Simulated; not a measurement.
## Band-structure calculation of Ti₃AlC₂

Ti₃AlC₂ (P6₃/mmc, 12 atoms in the cell), computed with DFT, PBE, plane waves, PAW, no spin polarisation.

The structure derives from an entry of the Crystallography Open Database. The geometry comes from this level: r2SCAN.

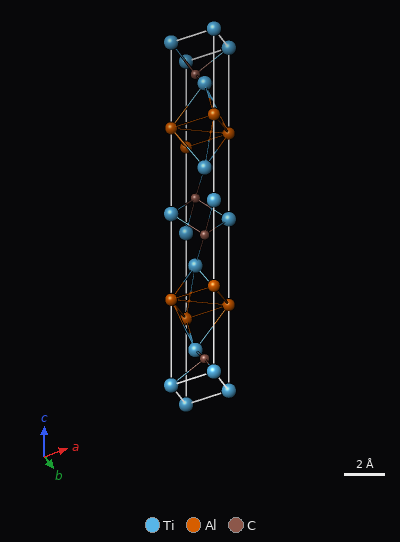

Fig. 1: The input geometry (ball-and-stick view of the cell of the calculation, seen at an oblique angle).

### Key numbers

```csv
quantity,value
outcome,converged
space group (tolerance 0.01 Å),P6₃/mmc (194)
electrons treated,94
free energy,−17086.1346 eV
Fermi energy,12.359 eV
band gap,none (metallic)
pressure,1.29 GPa
largest force (length of the vector),0.020 eV/Å
hardware,"8 threads of Intel Xeon (Granite Rapids), 176 GiB of memory available, shared host"
wall time,3.4 s (CPU time 21 s)
peak memory,0.92 GiB
```

### Input file
```yaml
crystal:
  lattice:
    - [3.0690342164, 0.0, 0.0]
    - [-1.5345171082, 2.6578615965, 0.0]
    - [0.0, 0.0, 18.6330820612]
  atoms:
    - { symbol: Ti, position: [0.0, 0.0, 0.0] }
    - { symbol: Ti, position: [0.0, 0.0, 0.5] }
    - { symbol: Ti, position: [0.3333333333, 0.6666666667, 0.1270733803] }
    - { symbol: Ti, position: [0.6666666667, 0.3333333333, 0.6270733803] }
    - { symbol: Ti, position: [0.3333333333, 0.6666666667, 0.3729266197] }
    - { symbol: Ti, position: [0.6666666667, 0.3333333333, 0.8729266197] }
    - { symbol: Al, position: [0.0, 0.0, 0.25] }
    - { symbol: Al, position: [0.0, 0.0, 0.75] }
    - { symbol: C, position: [0.3333333333, 0.6666666667, 0.5694271611] }
    - { symbol: C, position: [0.6666666667, 0.3333333333, 0.0694271611] }
    - { symbol: C, position: [0.3333333333, 0.6666666667, 0.9305728389] }
    - { symbol: C, position: [0.6666666667, 0.3333333333, 0.4305728389] }
kpoints:
  mp_grid: { grid: [12, 12, 2] }
  band_path:
    path:
      - [[0.0, 0.0, 0.0], [0.5, -3.614165860669e-17, 0.0], [0.3333333333333, 0.3333333333333, 0.0], [0.0, 0.0, 0.0], [0.0, 0.0, 0.5], [0.5, -3.614165860669e-17, 0.5], [0.3333333333333, 0.3333333333333, 0.5], [0.0, 0.0, 0.5]]
      - [[0.5, -3.614165860669e-17, 0.5], [0.5, -3.614165860669e-17, 0.0]]
      - [[0.3333333333333, 0.3333333333333, 0.5], [0.3333333333333, 0.3333333333333, 0.0]]
    npoints: 10
hamiltonian:
  xc: pbe
scf:
  occupations: { method: fermi_dirac, width: 0.02 }
  n_extra_bands: 7
output:
  forces: true
  stress: true
  eigenvalues: true
```

Launched with:
```bash
dft run input.yaml --threads 8 --pin off --max-ram 20275MiB --backend cpu --events-out ev --progress --plain --runs-dir out
```

### Log
```
scf.n_extra_bands = 7 over 47 filled bands (N_el = 94.0): the run solves 54 bands
Engine: dft, x86_64-unknown-linux-gnu
Pseudopotentials: kind: paw
Pseudopotential: Ti, paw, valence charge 12, recommended cutoff 420 eV (normal), Ti.paw
Pseudopotential: Al, paw, valence charge 3, recommended cutoff 420 eV (normal), Al.paw
Pseudopotential: C, paw, valence charge 4, recommended cutoff 420 eV (normal), C.paw
Functional definition: PBE
  parameter kappa = 0.804
  parameter beta = 0.06672455060314922
  exchange = pbe_x(kappa = kappa, mu = beta*pi^2/3)
  correlation = pbe_c(beta = beta)
Crystal: 12 atoms, lattice volume = 151.991 Å³
Basis set: ecut = 420 eV, 2955 PW (Γ), exchange–correlation on 48×48×250 points (8 copies of the dense FFT grid, shifted against one another)
Bands: 54, of which v1, the nominal top of the filled ones, is band 47 counted from 1 (46 counted from 0)
Symmetry: 24 space group operations
Space group: P63/mmc (ITA 194), of the structure as read, at distance tolerance 5.3e-5 Å
k-points: 38 of 288
Non-local potential: Ti, projectors of the file, l = 0: 3, l = 1: 2, l = 2: 3, l = 3: 1
Non-local potential: Al, projectors of the file, l = 0: 2, l = 1: 2, l = 2: 1
Non-local potential: C, projectors of the file, l = 0: 2, l = 1: 2, l = 2: 1
PAW form: soft (Blöchl's): semilocal exchange-correlation on the pseudo side does not see the compensation charge
PAW one-centre angular grid: Ti, 590 points (default); XC on 64 Gauss nodes
PAW one-centre angular grid: Al, 110 points (default); XC on 64 Gauss nodes
PAW one-centre angular grid: C, 110 points (default); XC on 64 Gauss nodes
Initial density: superposition of atomic densities (neutral atoms: chi_scale 0, normalization atom), corrected by the library's trained network
Initial wavefunctions: pseudopotential atomic-orbital guess
Functional: x = pbe(κ = 0.804, μ = 0.2195149727645171), c = pbe(β = 0.06672455060314922)
SCF iter   1: F=—  HF=-17086.136938 eV  |F-HF|=—  |Δ(HF+E_count)|=         —  Δρ=2.33e-3  dr2=2.25e-2  ethr=1.77e-3  ⟨swp⟩=5.7  Hψ=8239  notcnv=0
preconditioner: auto → Kerker (q_TF=auto, 2.518 Å⁻¹)  [metal: Δε(μ)=0.005 eV  Ē_g=5.380 eV  σ=0.020 eV  W_gap=0.07  n_scr=44 (ndim 8)  ℏωp=20.4 eV  f_vac=0.000  D(μ)=4.67/eV (n_scr^D=12)]
SCF iter   2: F=—  HF=-17086.135046 eV  |F-HF|=—  |Δ(HF+E_count)|=   1.89e-3  Δρ=1.06e-3  dr2=8.09e-3  ethr=2.39e-5  ⟨swp⟩=2.3  Hψ=2710  notcnv=0  defer=69
SCF iter   3: F=—  HF=-17086.134771 eV  |F-HF|=—  |Δ(HF+E_count)|=   2.75e-4  Δρ=4.49e-4  dr2=1.53e-3  ethr=8.61e-6  ⟨swp⟩=1.5  Hψ=2033  notcnv=0  defer=69
SCF iter   4: F=—  HF=-17086.134630 eV  |F-HF|=—  |Δ(HF+E_count)|=   1.41e-4  Δρ=1.88e-4  dr2=9.30e-5  ethr=1.63e-6  ⟨swp⟩=2.1  Hψ=2513  notcnv=0  defer=69
SCF iter   5: F=—  HF=-17086.134582 eV  |F-HF|=—  |Δ(HF+E_count)|=   4.78e-5  Δρ=5.43e-5  dr2=9.77e-6  ethr=9.90e-8  ⟨swp⟩=2.0  Hψ=2739  notcnv=0  defer=69
SCF iter   6: F=—  HF=-17086.134581 eV  |F-HF|=—  |Δ(HF+E_count)|=   9.76e-7  Δρ=1.94e-5  dr2=7.70e-7  ethr=1.04e-8  ⟨swp⟩=2.2  Hψ=2610  notcnv=0  defer=69
SCF iter   7: F=-17086.134581 eV  HF=-17086.134581 eV  |F-HF|=4.80e-8  |Δ(HF+E_count)|=   2.44e-8  Δρ=4.74e-6  dr2=6.66e-8  ethr=1.06e-10  ⟨swp⟩=9.2  Hψ=7832  notcnv=0
SCF 1 converged in 7 iterations: F = -17086.134581 eV  dr2 = 6.66e-8
  greatest PAW one-centre occupation: 0.999 electrons in one spin orbital (limit 2), on the Ti atom at site 0 (counted from 0), in its partial waves of l = 0
```

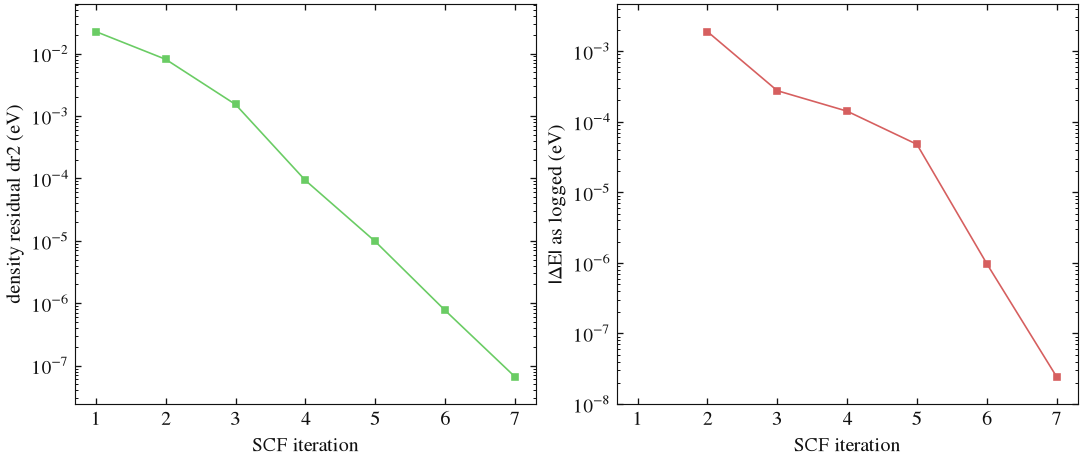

Fig. 2: Convergence of the self-consistent field: density residual dr2 and size of the energy change against the SCF iteration. The residual falls at every step.

```
NSCF: frozen V_eff on 93 k-points
SCF converged after 7 iterations
Free energy (F): -17086.134581 eV
Harris-Foulkes:  -17086.134581 eV  (|F-HF|=4.80e-8)
Internal energy: -17086.127969 eV  (E = F + TS)
E sigma→0 (E₀):  -17086.131275 eV
Entropy (-TS):   -0.006612 eV (-0.551 meV/atom)
Fermi energy:    12.358539 eV
--- Per-component energies (eV) ---
  E_band       = -880.951389
  E_kinetic    = 2043.097655
  E_local      = -8794.950901  (includes V_loc(G=0)·N_el)
  E_nonlocal   = 164.750511
  E_hartree    = 3898.370618
  E_xc         = -865.139683
  E_vxc        = -1039.622254  (∫ρ·V_xc dr)
  E_paw        = -7611.658145  (= ΣΔE_a)
  E_vpaw       = -1050.950011  (= ΣTr[D̂ρ^β])
  E_aug_tail   = 0.000777  (compensation charges beyond the density's cutoff)
  E_ewald      = -5920.598801
  E_smearing   = -0.006612  (= −TS)
  E_closure    = 0.000000  (closes the sum)
  Σ components = -17086.134581   (vs F -17086.134581, Δ=0.00e0)
--- Forces (eV/Å), atoms counted from 1 ---
  atom   1  Ti    -0.00000000     0.00000000     0.00000000
  atom   2  Ti    -0.00000000     0.00000000     0.00000000
  atom   3  Ti     0.00000000    -0.00000000     0.01367089
  atom   4  Ti     0.00000000     0.00000000     0.01367089
  atom   5  Ti     0.00000000    -0.00000000    -0.01367089
  atom   6  Ti     0.00000000     0.00000000    -0.01367089
  atom   7  Al    -0.00000000     0.00000000     0.00000000
  atom   8  Al     0.00000000    -0.00000000    -0.00000000
  atom   9  C     -0.00000000    -0.00000000    -0.01960821
  atom  10  C     -0.00000000     0.00000000    -0.01960821
  atom  11  C      0.00000000    -0.00000000     0.01960821
  atom  12  C     -0.00000000     0.00000000     0.01960821
  max |Σ_I F_I| component: 2.87e-16 eV/Å
--- Stress (GPa, compression-positive) ---
        1.487697       0.000000      -0.000000
        0.000000       1.487697       0.000000
       -0.000000       0.000000       0.904389
  P = ⅓ Tr σ = 1.2933 GPa (12.933 kbar)
--- Band table (eV; the first three rows and the last of 38) ---
  k-point 0: bands = ["-44.2149", "-44.2148", "-44.1409", "-44.1408", "-44.1198", "-44.1198", "-20.7453", "-20.7444", "-20.5011", "-20.4989", "-20.2952", "-20.2952", "-20.2952", "-20.2952", "-20.2837", "-20.2825", "-20.2286", "-20.2286", "-20.2286", "-20.2286", "-20.2175", "-20.2175", "-20.2175", "-20.2175", "0.5486", "0.5745", "1.9507", "2.0333", "4.6653", "4.9097", "6.7890", "7.3269", "8.9155", "9.6720", "9.6720", "9.6734", "9.6734", "9.8102", "10.5801", "10.8852", "10.8852", "10.8894", "10.8894", "11.2742", "12.9734", "13.0923", "13.0923", "13.0949", "13.1014", "13.1014", "14.1065", "14.1065", "14.1270", "14.1270"]
  k-point 1: bands = ["-44.2148", "-44.2148", "-44.1408", "-44.1408", "-44.1198", "-44.1198", "-20.7448", "-20.7448", "-20.5000", "-20.5000", "-20.2952", "-20.2952", "-20.2952", "-20.2952", "-20.2831", "-20.2831", "-20.2286", "-20.2286", "-20.2286", "-20.2286", "-20.2175", "-20.2175", "-20.2175", "-20.2175", "0.5613", "0.5613", "1.9916", "1.9916", "4.7806", "4.7806", "7.0394", "7.0394", "9.3165", "9.3165", "9.6727", "9.6727", "9.6727", "9.6727", "10.8873", "10.8873", "10.8873", "10.8873", "10.9948", "10.9948", "13.0389", "13.0389", "13.0968", "13.0968", "13.0968", "13.0968", "14.1157", "14.1157", "14.1157", "14.1157"]
  k-point 2: bands = ["-44.2107", "-44.2107", "-44.1377", "-44.1377", "-44.1177", "-44.1177", "-20.7360", "-20.7351", "-20.5036", "-20.5016", "-20.3167", "-20.3166", "-20.3035", "-20.3035", "-20.2937", "-20.2926", "-20.2451", "-20.2449", "-20.2376", "-20.2375", "-20.2342", "-20.2341", "-20.2203", "-20.2202", "0.6673", "0.6915", "2.0136", "2.0859", "4.8002", "5.0115", "6.9452", "7.4542", "8.7793", "9.4204", "9.7168", "9.7182", "9.7653", "9.9938", "10.2647", "10.6004", "10.8565", "10.8602", "10.9544", "11.2871", "12.8769", "12.9074", "12.9829", "13.1605", "13.1836", "13.1957", "13.7393", "13.8522", "13.9689", "14.0034"]
  k-point 37: bands = ["-44.1408", "-44.1408", "-44.0881", "-44.0881", "-44.0881", "-44.0881", "-20.6176", "-20.6176", "-20.6175", "-20.6175", "-20.5971", "-20.5971", "-20.4788", "-20.4788", "-20.4787", "-20.4787", "-20.4613", "-20.4613", "-20.3627", "-20.3627", "-20.3619", "-20.3619", "-20.3168", "-20.3168", "2.8272", "2.8272", "2.8272", "2.8272", "8.0044", "8.0044", "8.6600", "8.6600", "8.7227", "8.7227", "9.1157", "9.1157", "9.6464", "9.6464", "9.8006", "9.8006", "10.1253", "10.1253", "11.0304", "11.0304", "11.2145", "11.2145", "11.6090", "11.6090", "12.7350", "12.7350", "14.2699", "14.2699", "14.3166", "14.3166"]
```

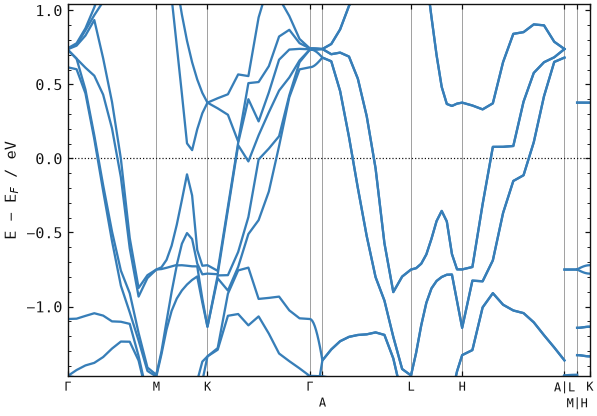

Fig. 3: Band structure along Γ–M–K–Γ–A–L–H–A|L–M|H–K, with energies from the Fermi level. Bands cross the Fermi level: a metal at this level of theory.
